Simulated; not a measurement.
**Ni2Ge: single-point calculation**

The run: single-point calculation of Ni2Ge (Pm, 6 atoms in the cell). Method and program: DFT PBE, scalar-relativistic, plane waves, PAW, no spin polarisation.

The structure derives from a Materials Project entry. Figures and captions count atoms from 1; the log counts them from 0 in places.

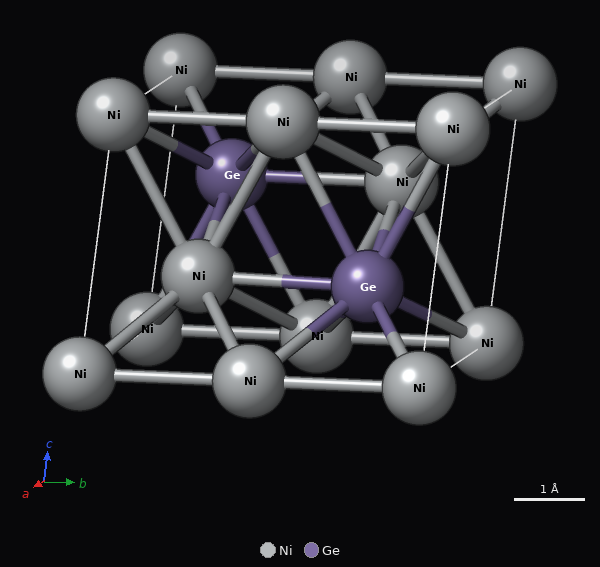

**Figure 1.** The structure as given in the input (ball-and-stick view of the cell of the calculation, set on other vectors, seen slightly off an axis).

Input
```yaml
crystal:
  lattice:
    - [3.9798102787, 0.0, 0.0]
    - [-1.9899051393, 3.4466168036, 0.0]
    - [0.0, 0.0, 5.02387811]
  atoms:
    - { symbol: Ni, position: [0.66666667, 0.33333333, 0.25] }
    - { symbol: Ni, position: [0.33333333, 0.66666667, 0.75] }
    - { symbol: Ni, position: [0.0, 0.0, 0.0] }
    - { symbol: Ni, position: [0.0, 0.0, 0.5] }
    - { symbol: Ge, position: [0.679230083, 0.33333333, 0.75] }
    - { symbol: Ge, position: [0.33333333, 0.66666667, 0.25] }
basis:
  ecutwfc: 420
  fft_grid_basis: typed
kpoints:
  mp_grid: { grid: [12, 12, 8] }
hamiltonian:
  xc: pbe
scf:
  occupations: { method: gaussian, width: 0.05 }
output:
  forces: true
  stress: true
  eigenvalues: true
  bader: true
  write_density: true
  volumetric_format: npy
```

Machine: 2 threads of Arm Neoverse V2, 24 GiB of memory available, shared host.

Launch command:
```bash
dft run input.yaml --threads 2 --pin off --max-ram 4096MiB --backend cpu --events-out ev --progress --plain --runs-dir out
```

What the program printed
```
Engine: dft, aarch64-unknown-linux-gnu
Pseudopotentials: kind: paw
Pseudopotential: Ni, paw, valence charge 18, recommended cutoff 420 eV (normal), Ni.paw
Pseudopotential: Ge, paw, valence charge 14, recommended cutoff 420 eV (normal), Ge.paw
Functional definition: PBE
  parameter kappa = 0.804
  parameter beta = 0.06672455060314922
  exchange = pbe_x(kappa = kappa, mu = beta*pi^2/3)
  correlation = pbe_c(beta = beta)
Crystal: 6 atoms, lattice volume = 68.912 Å³
Basis set: ecut = 420 eV, 1397 PW (Γ), exchange–correlation on 54×54×72 points (8 copies of the dense FFT grid, shifted against one another)
Bands: 60, of which v1, the nominal top of the filled ones, is band 50 counted from 1 (49 counted from 0)
Symmetry: 2 space group operations
Space group: Pm (ITA 6), of the structure as read, at distance tolerance 4.1e-5 Å
k-points: 370 of 1152 (time reversal used)
Non-local potential: Ni, projectors of the file, l = 0: 3, l = 1: 2, l = 2: 3, l = 3: 1
Non-local potential: Ge, projectors of the file, l = 0: 2, l = 1: 2, l = 2: 3, l = 3: 1
PAW form: soft (Blöchl's): semilocal exchange-correlation on the pseudo side does not see the compensation charge
PAW one-centre angular grid: Ni, 590 points (default); XC on 64 Gauss nodes
PAW one-centre angular grid: Ge, 590 points (default); XC on 64 Gauss nodes
Initial density: superposition of atomic densities (neutral atoms: chi_scale 0, normalization atom), corrected by the library's trained network
Initial wavefunctions: pseudopotential atomic-orbital guess
Functional: x = pbe(κ = 0.804, μ = 0.2195149727645171), c = pbe(β = 0.06672455060314922)
SCF iter   1: F=—  HF=-31950.388866 eV  |F-HF|=—  |Δ(HF+E_count)|=         —  Δρ=1.14e-2  dr2=6.24e-2  ethr=1.77e-3  ⟨swp⟩=5.9  Hψ=69736  notcnv=0  defer=430
preconditioner: auto → Kerker (q_TF=auto, 2.903 Å⁻¹)  [metal: Δε(μ)=0.005 eV  Ē_g=14.488 eV  σ=0.050 eV  W_gap=0.05  n_scr=22 (ndim 8)  ℏωp=36.9 eV  f_vac=0.000  D(μ)=4.11/eV (n_scr^D=40)]
SCF iter   2: F=—  HF=-31950.386397 eV  |F-HF|=—  |Δ(HF+E_count)|=   2.47e-3  Δρ=4.24e-3  dr2=9.12e-3  ethr=6.24e-5  ⟨swp⟩=2.0  Hψ=38407  notcnv=0  defer=773
SCF iter   3: F=—  HF=-31950.385978 eV  |F-HF|=—  |Δ(HF+E_count)|=   4.19e-4  Δρ=8.63e-4  dr2=4.91e-4  ethr=9.12e-6  ⟨swp⟩=1.6  Hψ=21497  notcnv=0  defer=773
SCF iter   4: F=—  HF=-31950.385975 eV  |F-HF|=—  |Δ(HF+E_count)|=   3.09e-6  Δρ=2.35e-4  dr2=3.10e-5  ethr=4.91e-7  ⟨swp⟩=2.5  Hψ=34104  notcnv=0  defer=773
SCF iter   5: F=—  HF=-31950.385971 eV  |F-HF|=—  |Δ(HF+E_count)|=   3.89e-6  Δρ=1.71e-4  dr2=1.63e-5  ethr=3.10e-8  ⟨swp⟩=2.0  Hψ=33633  notcnv=0  defer=773
SCF iter   6: F=—  HF=-31950.385968 eV  |F-HF|=—  |Δ(HF+E_count)|=   2.81e-6  Δρ=4.12e-5  dr2=8.10e-7  ethr=1.63e-8  ⟨swp⟩=2.0  Hψ=28627  notcnv=0  defer=773
SCF iter   7: F=—  HF=-31950.385968 eV  |F-HF|=—  |Δ(HF+E_count)|=   7.27e-9  Δρ=1.78e-5  dr2=1.77e-7  ethr=1.00e-10  ⟨swp⟩=9.0  Hψ=99480  notcnv=0
SCF iter   8: F=-31950.385968 eV  HF=-31950.385968 eV  |F-HF|=1.65e-8  |Δ(HF+E_count)|=   1.06e-7  Δρ=5.33e-6  dr2=9.47e-9  ethr=1.00e-10  ⟨swp⟩=4.9  Hψ=83638  notcnv=0
SCF 1 converged in 8 iterations: F = -31950.385968 eV  dr2 = 9.47e-9
  greatest PAW one-centre occupation: 1.001 electrons in one spin orbital (limit 2), on the Ni atom at site 1 (counted from 0), in its partial waves of l = 1
SCF converged after 8 iterations
Free energy (F): -31950.385968 eV
Harris-Foulkes:  -31950.385968 eV  (|F-HF|=1.65e-8)
Internal energy: -31950.380825 eV  (E = F + TS)
E sigma→0 (E₀):  -31950.383397 eV
Entropy (-TS):   -0.005143 eV (-0.857 meV/atom)
Fermi energy:    18.286209 eV
--- Per-component energies (eV) ---
  E_band       = -1178.432083
  E_kinetic    = 1369.490489
  E_local      = -17795.644255  (includes V_loc(G=0)·N_el)
  E_nonlocal   = 3400.135357
  E_hartree    = 7591.865297
  E_xc         = -494.292448
  E_vxc        = -572.329610  (∫ρ·V_xc dr)
  E_paw        = -10578.996700  (= ΣΔE_a)
  E_vpaw       = -2763.806063  (= ΣTr[D̂ρ^β])
  E_aug_tail   = 0.002235  (compensation charges beyond the density's cutoff)
  E_ewald      = -15442.940800
  E_smearing   = -0.005143  (= −TS)
  E_closure    = 0.000000  (closes the sum)
  Σ components = -31950.385968   (vs F -31950.385968, Δ=0.00e0)
--- Forces (eV/Å), atoms counted from 1 ---
  atom   1  Ni    -0.01765814    -0.00055373    -0.00000000
  atom   2  Ni     0.47503729     0.03800110     0.00000000
  atom   3  Ni     0.05659583    -0.00524911     0.00515309
  atom   4  Ni     0.05659583    -0.00524911    -0.00515309
  atom   5  Ge    -0.60933915    -0.02725214    -0.00000000
  atom   6  Ge     0.03876366     0.00030294     0.00000000
  max |Σ_I F_I| component: 4.68e-6 eV/Å
--- Stress (GPa, compression-positive) ---
        7.889953       1.200696       0.000000
        1.200696       7.755731       0.000000
        0.000000       0.000000       7.229619
  P = ⅓ Tr σ = 7.6251 GPa (76.251 kbar)
--- Band table (eV; the first three rows and the last of 370) ---
  k-point 0: bands = ["-85.1003", "-85.0988", "-84.8379", "-84.8280", "-45.5929", "-45.5705", "-45.5684", "-45.5493", "-45.4419", "-45.4386", "-45.3335", "-45.2457", "-45.2410", "-45.2307", "-45.2280", "-45.2192", "-6.6031", "-6.5937", "-6.5748", "-6.5711", "-6.5413", "-6.5388", "-6.5373", "-6.5364", "-6.5357", "-6.5356", "5.2506", "9.3395", "11.9435", "13.4080", "13.4160", "14.4941", "14.5478", "14.7604", "14.9073", "14.9360", "15.2907", "15.3229", "16.3674", "16.3869", "16.5755", "17.0295", "17.0344", "17.0485", "17.0753", "17.2097", "17.6900", "17.7013", "18.4259", "20.4261", "20.9504", "21.0361", "21.0894", "21.2496", "21.4524", "22.6127", "22.6826", "22.9222", "26.8609", "26.9770"]
  k-point 1: bands = ["-85.1003", "-85.0988", "-84.8375", "-84.8284", "-45.5929", "-45.5705", "-45.5684", "-45.5493", "-45.4419", "-45.4387", "-45.3294", "-45.2454", "-45.2418", "-45.2305", "-45.2300", "-45.2211", "-6.6023", "-6.5935", "-6.5739", "-6.5705", "-6.5447", "-6.5431", "-6.5360", "-6.5352", "-6.5339", "-6.5334", "5.3424", "8.9737", "12.2676", "13.4277", "13.4363", "14.3737", "14.4129", "14.7812", "15.0115", "15.0267", "15.2900", "15.3193", "16.4251", "16.4458", "16.5199", "17.0314", "17.0362", "17.0426", "17.0685", "17.2305", "17.6471", "17.6603", "18.5366", "20.4759", "20.9772", "21.0246", "21.0844", "21.1858", "21.3511", "22.5598", "22.7965", "23.0634", "26.0014", "26.1371"]
  k-point 2: bands = ["-85.1003", "-85.0988", "-84.8364", "-84.8295", "-45.5929", "-45.5705", "-45.5683", "-45.5493", "-45.4417", "-45.4391", "-45.3177", "-45.2461", "-45.2447", "-45.2363", "-45.2297", "-45.2237", "-6.6000", "-6.5932", "-6.5713", "-6.5686", "-6.5502", "-6.5491", "-6.5346", "-6.5338", "-6.5315", "-6.5311", "5.6154", "8.2155", "12.9149", "13.4882", "13.4990", "14.1522", "14.1808", "14.7876", "15.1542", "15.1623", "15.2913", "15.3140", "16.4068", "16.5819", "16.6034", "17.0268", "17.0392", "17.0417", "17.0516", "17.1544", "17.5239", "17.5422", "18.9217", "20.4385", "20.7136", "21.0803", "21.1813", "21.4580", "21.6109", "22.3331", "22.5310", "23.6511", "24.8506", "24.9903"]
  k-point 369: bands = ["-85.1001", "-85.0987", "-84.8331", "-84.8331", "-45.5936", "-45.5713", "-45.5692", "-45.5502", "-45.4430", "-45.4415", "-45.2790", "-45.2790", "-45.2411", "-45.2411", "-45.2264", "-45.2264", "-6.5922", "-6.5913", "-6.5592", "-6.5591", "-6.5579", "-6.5568", "-6.5406", "-6.5404", "-6.5308", "-6.5300", "8.3812", "8.3977", "11.1423", "11.1484", "14.1718", "14.2023", "14.4812", "14.4938", "15.3379", "15.3728", "15.4749", "15.4890", "16.0541", "16.0614", "16.1695", "16.1724", "16.7442", "16.7537", "16.7883", "16.8071", "17.0715", "17.0819", "17.4445", "17.4576", "19.1851", "19.1856", "20.7691", "20.7903", "24.3118", "24.3574", "24.8249", "24.9094", "29.4126", "29.4161"]
--- Bader charges: 6 sites ---
  site symbol  charge [e]  shift [e]
     0     Ni     -0.2134     0.0032
     1     Ni     -0.2141     0.0032
     2     Ni      0.0064     0.0010
     3     Ni      0.0063     0.0010
     4     Ge      0.2079     0.0042
     5     Ge      0.2068     0.0042
  estimated error of the sums over rays = 7.3e-4 e
```

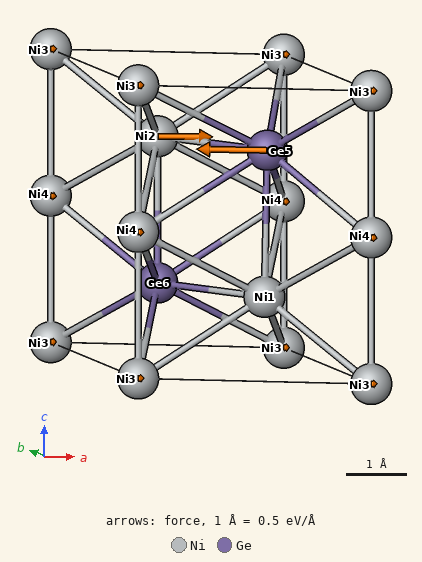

**Figure 2.** Forces on the atoms as orange arrows (ball-and-stick view of the cell of the calculation, seen slightly off an axis; atoms are numbered from 1 in the order of the input); the smallest are left out. The largest act on Ge5 (0.61 eV/Å); Ni2 (0.48 eV/Å). The geometry is not a stationary point of this energy.

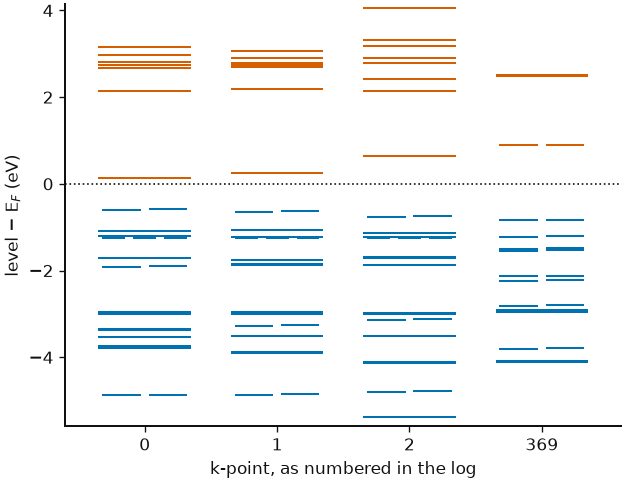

**Figure 3.** Kohn–Sham levels near the Fermi level (dotted) at the few k-points that the log prints; levels within 0.02 eV of each other stand side by side. The system is metallic on the full mesh.

Results in brief

| quantity | value |
| --- | --- |
| outcome | converged |
| space group (tolerance 0.01 Å) | Pm (6) |
| electrons treated | 100 |
| free energy | −31950.3860 eV |
| Fermi energy | 18.286 eV |
| gap on the k-point mesh | none (metallic) |
| pressure | 7.63 GPa |
| largest force (length of the vector) | 0.610 eV/Å |
| wall time | 1.7 min (CPU time 3.4 min) |
| peak memory | 1.2 GiB |

Remarks

The run has no spin polarisation, so a magnetic state may lie lower. The cell is under a pressure of 7.6 GPa at this level, so it is not at its equilibrium volume.
